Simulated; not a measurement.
# BN: electron bands

BN, orthorhombic, space group Fmm2 (No. 42); a = 2.493 Å, b = 6.516 Å and c = 4.311 Å. The plot shows bands calculated with the LDA functional (a plane-wave cutoff of 420 eV and 10 × 10 × 10 k-points). Dots are the computed points. Zero is the top of the valence band.

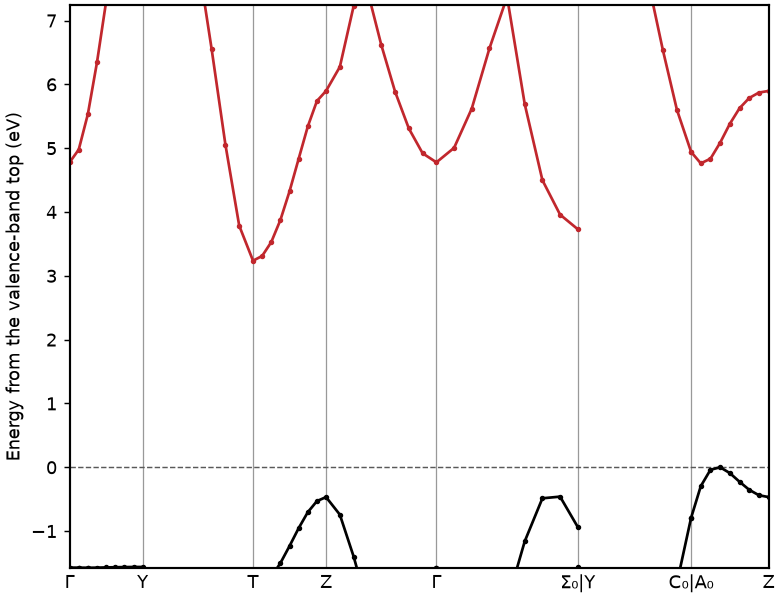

Along this path the valence-band top lies between A₀ and Z (about 38 % of the way from A₀) and the conduction-band bottom at T. That makes an indirect gap of 3.24 eV. Vertical transitions start at 4.42 eV, between Σ₀ and Γ (about 12 % of the way from Σ₀). LDA as a rule gives too small a gap, so the measured one is probably larger. BN normally takes another structure (P6₃/mmc).

| point | highest filled (eV) | lowest empty (eV) | difference (eV) |
| --- | --- | --- | --- |
| Γ | −1.58 | 4.78 | 6.35 |
| Y | −1.56 | 9.96 | 11.53 |
| T | −1.91 | 3.24 | 5.15 |
| Z | −0.47 | 5.90 | 6.36 |
| Σ₀ | −0.94 | 3.73 | 4.67 |
| C₀ | −0.79 | 4.94 | 5.73 |
| A₀ | −0.79 | 4.94 | 5.73 |

Some of these levels lie outside the frame of the plot.

Run times and hardware (LDA, BN, 2 atoms, k-mesh 10×10×10, cutoff 420 eV), all on 4 threads of AMD EPYC 7R13 (Zen 3), shared host:

| run | dense mesh | wall time |
| --- | --- | --- |
| relaxation of atoms | – | 1.9 s |
| SCF, dense-mesh levels and bands, from a saved state | 12×12×12 | 2.4 s |
